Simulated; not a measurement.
# The band structure of KLuS₂

KLuS₂ in the trigonal space group R3̄m, with a = 3.949 Å and c = 21.871 Å. These bands were computed with PBEsol (a plane-wave cutoff of 420 eV and 9 × 9 × 9 k-points). Dots are the computed points. Zero is the top of the valence band.

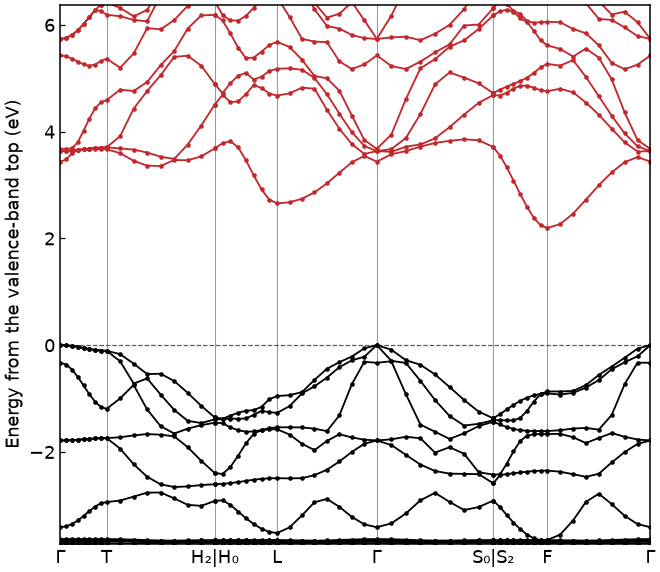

## Questions

1. Where on the path is the highest filled state?
2. Where does the lowest empty state lie?
3. Is the gap on this path direct, and how large is it?

## Answers

1. At Γ.
2. At F.
3. Indirect, 2.19 eV; the smallest vertical gap is 3.06 eV.

PBEsol as a rule gives too small a gap, so the measured one is probably larger.

Measured cost of the runs behind these results (PBEsol, KLuS2, 4 atoms, k-mesh 9×9×9, cutoff 420 eV), all on 2 threads of Intel Xeon Platinum 8488C (Sapphire Rapids), shared host:

| run | dense mesh | wall time |
| --- | --- | --- |
| relaxation of atoms | – | 21 s |
| SCF, dense-mesh levels and bands, from a saved state | 18×18×18 | 26 s |
